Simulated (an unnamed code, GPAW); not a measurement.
# Bands by layer and vacuum level of the (001) face of WSi2 (12-atom slab), part 3 of 3

How far below the vacuum do the levels of the (001) face of WSi2 (12-atom slab) lie, and where along the normal do they sit? Spin–orbit coupling is left out of the bands unless a step names it.

The unnamed code and GPAW 26.7.0; DFT, PBE, plane-wave PAW, default files, scalar-relativistic.

So far, work function, upper face (eV): step 3 (relaxing the atoms) 4.49; step 4 (bands by layer) 4.51.

### Step 5. GPAW: core holes

This step: DFT, PBE, PAW datasets of GPAW, plane waves, scalar-relativistic (GPAW 26.7.0).

System of this step: Si2W. The cell holds 48 atoms: 32 Si and 16 W. Cell: a = 6.428 Å, b = 6.428 Å, c = 30.333 Å, α = 90.0°, β = 90.0°, γ = 90.0°. It derives from Si2W. How the cell was made: stoichiometric; both faces alike. Regions: L1, 4 atoms (4 Si); L2, 4 atoms (4 W); L3, 4 atoms (4 Si); mid, 8 atoms (8 Si); rest, 28 atoms (16 Si and 12 W). Vacuum lies along c.

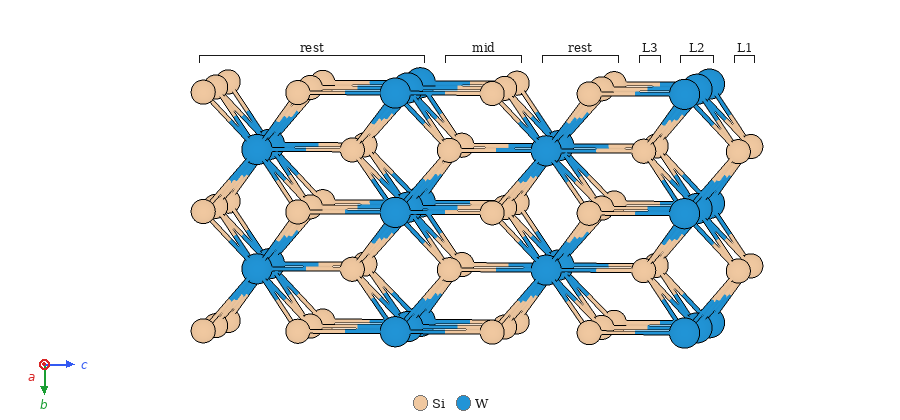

The cell of this step (silicon light orange, tungsten blue). Some periodic images of atoms are drawn too.

Core holes in GPAW use datasets generated with one core electron removed, a separate route to the same levels.

The input, run.py:

```python
import json
import numpy as np
from ase import Atoms
from ase.parallel import paropen
from gpaw import GPAW, PW, FermiDirac, Mixer, MixerDif, setup_paths

setup_paths.insert(0, '.')
atoms = Atoms(['Si', 'Si', 'Si', 'Si', 'W', 'W', 'W', 'W', 'Si', 'Si', 'Si', 'Si', 'Si', 'Si', 'Si', 'Si', 'W', 'W', 'W', 'W', 'Si', 'Si', 'Si', 'Si', 'Si', 'Si', 'Si', 'Si', 'W', 'W', 'W', 'W', 'Si', 'Si', 'Si', 'Si', 'Si', 'Si', 'Si', 'Si', 'W', 'W', 'W', 'W', 'Si', 'Si', 'Si', 'Si'],
              cell=[[6.4276, 0.0, 0.0], [0.0, 6.4276, 0.0], [0.0, 0.0, 30.333415]],
              scaled_positions=[[0.25, 0.25, 0.73586], [0.25, 0.75, 0.73586], [0.75, 0.25, 0.73586], [0.75, 0.75, 0.73586], [0.5, 0.5, 0.693462], [0.5, 1.0, 0.693462], [1.0, 0.5, 0.693462], [1.0, 1.0, 0.693462], [0.25, 0.25, 0.651481], [0.25, 0.75, 0.651481], [0.75, 0.25, 0.651481], [0.75, 0.75, 0.651481], [0.5, 0.5, 0.608396], [0.5, 1.0, 0.608396], [1.0, 0.5, 0.608396], [1.0, 1.0, 0.608396], [0.25, 0.25, 0.564532], [0.25, 0.75, 0.564532], [0.75, 0.25, 0.564532], [0.75, 0.75, 0.564532], [0.5, 0.5, 0.521863], [0.5, 1.0, 0.521863], [1.0, 0.5, 0.521863], [1.0, 1.0, 0.521863], [0.25, 0.25, 0.478137], [0.25, 0.75, 0.478137], [0.75, 0.25, 0.478137], [0.75, 0.75, 0.478137], [0.5, 0.5, 0.435468], [0.5, 1.0, 0.435468], [1.0, 0.5, 0.435468], [1.0, 1.0, 0.435468], [0.25, 0.25, 0.391604], [0.25, 0.75, 0.391604], [0.75, 0.25, 0.391604], [0.75, 0.75, 0.391604], [0.5, 0.5, 0.348519], [0.5, 1.0, 0.348519], [1.0, 0.5, 0.348519], [1.0, 1.0, 0.348519], [0.25, 0.25, 0.306538], [0.25, 0.75, 0.306538], [0.75, 0.25, 0.306538], [0.75, 0.75, 0.306538], [0.5, 0.5, 0.26414], [0.5, 1.0, 0.26414], [1.0, 0.5, 0.26414], [1.0, 1.0, 0.26414]],
              pbc=(True, True, True))
params = dict(mode=PW(420),
              xc='PBE',
              kpts={'size': (6, 6, 1), 'gamma': True},
              occupations=FermiDirac(0.05),
              nbands=-11,
              maxiter=200,
              txt='gs.txt',
              mixer=Mixer(0.05, 8, 80))
atoms.calc = calc = GPAW(**params)
atoms.get_potential_energy()
ef = calc.get_fermi_level()
nk, ns = len(calc.get_ibz_k_points()), calc.get_number_of_spins()
out = dict(free=atoms.get_potential_energy(force_consistent=True), ef=ef, nel=calc.get_number_of_electrons(), cell=atoms.cell[:], frac=atoms.get_scaled_positions(wrap=False),
           eig=[[calc.get_eigenvalues(k, s) for k in range(nk)] for s in range(ns)], forces=atoms.get_forces(apply_constraint=False))
out['v'] = calc.get_electrostatic_potential().mean(axis=(0, 1))
out['site_potential'] = calc.get_atomic_electrostatic_potentials()
e0 = out['free'] + calc.get_reference_energy()
out['levels'] = {}
for i in [0, 4, 8, 20]:
    hole = atoms.copy()
    hole.calc = GPAW(**{**params, 'charge': -1, 'txt': f'hole{i}.txt', 'setups': {**params.get('setups', {}), i: 'hole' + params.get('setups', {}).get(atoms[i].symbol, '')}})
    out['levels'][i] = hole.get_potential_energy(force_consistent=True) + hole.calc.get_reference_energy() - e0
    with paropen('out.json', 'w') as f:
        json.dump(out, f, default=lambda a: a.tolist())
```

The run is started by

```sh
$ gpaw-setup -f PBE Si > setup.log
$ gpaw-setup -f PBE W > setup.log
$ gpaw-setup -f PBE --core-hole=4f,1.0 --name=hole W > setup.log
$ gpaw-setup -f PBE --core-hole=2p,1.0 --name=hole Si > setup.log
$ OMP_NUM_THREADS=1 mpirun -n 8 gpaw python run.py > run.log
```

Numbers of over 12 decimals in the logs are rounded to 6 here.

Output:

```text
__  _  _
 | _ |_)|_||  |
 |__||  | ||/\| - 26.7.0

units:  Angstrom and eV
cores:  8
OpenMP: True

Versions:

Paths:

Git-hashes:

OMP_NUM_THREADS: 1

Environment variables:
  GPAW_CPUPY:          False
  GPAW_DEBUG:          False
  GPAW_MPI_BACKEND:    cgpaw
  GPAW_MPI_OPTIONS:    None
  GPAW_NO_C_EXTENSION: False
  GPAW_NO_GPU_MPI:     False
  GPAW_TRACE:          False
  GPAW_USE_GPUS:       False

Input parameters:
  mode=PW(ecut=420.0),
  kpts=MonkhorstPack(size=(6, 6, 1), gamma=True),
  maxiter=200,
  mixer=Pulay(name='pulay', nmaxold=8, beta=0.05, weight=80, sigma=0.015, g_ss=None),
  nbands=-11,
  occupations=Occupations(name='fermi-dirac', width=0.05, fixmagmom=False),
  xc=XC(name='PBE')

Diagonalizing LCAO Hamiltonian
Converting LCAO to pw mode
     .---------------.
    /|               |
   / |               |
  /  |               |
 *   |               |
 |   |               |
 |   |               |
 |   |               |
[...]
|   |  Si      Si   |
[...]
| W |Si   W  Si     |
 |   |  Si      Si   |
 W   |   W           |
 | Si|Si   Si Si     |
 |   |  W       W    |
 Si  |   Si          |
 |   |W       W      |
 | Si|  Si Si   Si   |
[...]
Si  |Si Si   Si     |
 | W |     W         |
 |   |  Si      Si   |
 W   |   W           |
 | Si|Si   Si Si     |
 |   |  W       W    |
 Si  |   Si          |
 | Si|W    Si W      |
[...]
Si  |   Si          |
[...]
|   |               |
 |   |               |
 |   .---------------.
 |  /               /
 | /               /
 |/               /
 *---------------*

Atoms  # Å, Bohr magnetons
|    | symbol |        x |        y |         z |    initial magnetic moments |
|----|--------|----------|----------|-----------|-----------------------------|
|  0 |     Si | 1.606900 | 1.606900 | 22.321147 | ( 0.0000,  0.0000,  0.0000) |
|  1 |     Si | 1.606900 | 4.820700 | 22.321147 | ( 0.0000,  0.0000,  0.0000) |
|  2 |     Si | 4.820700 | 1.606900 | 22.321147 | ( 0.0000,  0.0000,  0.0000) |
[...]
|  4 |      W | 3.213800 | 3.213800 | 21.035071 | ( 0.0000,  0.0000,  0.0000) |
|  5 |      W | 3.213800 | 6.427600 | 21.035071 | ( 0.0000,  0.0000,  0.0000) |
|  6 |      W | 6.427600 | 3.213800 | 21.035071 | ( 0.0000,  0.0000,  0.0000) |
[...]
| 42 |      W | 4.820700 | 1.606900 |  9.298344 | ( 0.0000,  0.0000,  0.0000) |
| 43 |      W | 4.820700 | 4.820700 |  9.298344 | ( 0.0000,  0.0000,  0.0000) |
[...]
| 46 |     Si | 6.427600 | 3.213800 |  8.012268 | ( 0.0000,  0.0000,  0.0000) |
| 47 |     Si | 6.427600 | 6.427600 |  8.012268 | ( 0.0000,  0.0000,  0.0000) |

Unit cell  # Å
[...]
|   5p |  6.000 |     -43.233 |    1.355 |
    |   6p |  0.000 |      -1.367 |    1.355 |
    |   5d |  4.000 |      -4.494 |    1.228 |
    |    d |        |      22.717 |    1.228 |

    Using partial waves for W as LCAO basis

Reference energy: -7272709.809698  # eV

eigensolver:
  PPCG
  Converge bands: occupied
  niter=2

density mixing:
  Pulay-Mixer
  Linear mixing parameters: 0.05
  Old densities: 8
  Fourier metric: weight=80, sigma=0.015

occupation numbers:
  Fermi-Dirac:
    width: 0.0500  # eV

poisson solver:
  ecut: 3360.0  # eV

xc functional:
  name: PBE with 2 nearest neighbor stencil

convergence criteria:
- Maximum [total energy] change in last 3 cyles: 0.0005 eV / valence electron
- Maximum integral of absolute [dens]ity change: 0.0001 electrons / valence electron
- Maximum integral of absolute [eigenst]ate change: 4e-08 eV^2 / valence electron
maximum number of iterations: 200

SCF iterations
|iter     |      energy | eigst |  dens |
|---------|-------------|-------|-------|
|iter:   1| -363.703679 | +0.39 |       |
|iter:   2| -362.758635 | -1.05 | -1.16 |
|iter:   3| -362.134263 | -1.87 | -1.21 |
|iter:   4| -361.163857 | -1.70 | -1.23 |
|iter:   5| -360.824704 | -2.19 | -1.34 |
|iter:   6| -360.763654 | -1.73 | -1.43 |
|iter:   7| -360.794378c| -2.75 | -1.76 |
|iter:   8| -360.895590c| -2.10 | -1.78 |
|iter:   9| -360.808652c| -2.45 | -1.92 |
[...]
|iter:  19| -360.803794c| -6.01 | -3.77 |
|iter:  20| -360.803793c| -6.50 | -3.95 |
|iter:  21| -360.803778c| -6.60 | -4.02c|
|iter:  22| -360.803785c| -7.02 | -4.18c|
|iter:  23| -360.803802c| -7.07 | -4.27c|
|iter:  24| -360.803797c| -7.56c| -4.49c|

Converged in 24 steps
Energy contributions relative to reference atoms: (reference = -7272709.809698)

Energy contributions:
  Kinetic:         289.599537
  Coulomb:        -240.703605
  Zero:             -1.183018
  External:          0.000000
  Xc:             -408.444170
  Entropy:          -0.145083
  Spinorbit:         0.000000
  ----------------------------
  Free energy:    -360.876338
  Extrapolated:   -360.803797

dipole moment: (-207.111536, -207.111536, -0.000136)  # |e|*Ang

Fermi level: 4.322
Eigenvalues  # (at kpt = [0.000, 0.000, 0.000])
| band index |      eig [eV] | occ [0-2] |
|------------|---------------|-----------|
|          0 |       -69.182 |     2.000 |
|        ... |               |           |
|        168 |         4.051 |     1.991 |
|        169 |         4.051 |     1.991 |
[...]
|        183 |         5.183 |     0.000 |
|        ... |               |           |
|        186 |         5.646 |     0.000 |

No gap
No difference between direct/indirect transitions

Forces  # eV/Ang
|        x |        y |        z |
|----------|----------|----------|
| -0.00000 | -0.00000 |  0.03169 |  # Si   0
| -0.00000 |  0.00000 |  0.03169 |  # Si   1
|  0.00000 | -0.00000 |  0.03169 |  # Si   2
[...]
|  0.00000 |  0.00000 | -0.03231 |  # Si  46
| -0.00000 |  0.00000 | -0.03231 |  # Si  47

```

The run was cut off at its time limit.

### Step 6. What came out

* work function: 4.51 eV
* states held at the top: 0.72 eV at Γ (43 % on each face); 0.85 eV at Γ (45 % on each face); -2.00 eV at X (49 % on each face)

In words: The Fermi level of the (001) face of WSi2 (12-atom slab) lies 4.51 eV below the vacuum. 3 levels of weight over 0.3 between −3.0 and 3.0 eV at the labelled points keep to the outer layers (over 36 % in the top region, under 6 % in the middle), as surface states do; of these the nearest to the zero is at 0.72 eV (Γ), an empty state that only inverse or two-photon photoemission would see. At 21.2 eV the valence spectrum has its highest listed peaks within 10.8 eV at 0.4 eV (W 5d) and 2.3 eV (W 5d). At 1486.7 eV the valence spectrum has its highest listed peaks within 13 eV at 0.4 eV (W 5d) and 2.3 eV (W 5d). The shell named is the one with most of the intensity, cross sections included, not always the one with most states there. Spin–orbit coupling is left out, which matters for the heavy atoms here.

[Logs are printed without paths, hosts, clocks, repeated set-up lines and the standing remarks that a program may print on its own settings, such as how far it seeks lower states.]

[Hosts, paths, dates, database ids (printed as entryN), source tags and the programs' standing remarks are cut or masked in the printed files.]

[Maps of the electrostatic potential energy from the unnamed code leave out the sawtooth potential of an applied field or a dipole correction, so their vacuum need not be flat; work functions include it.]
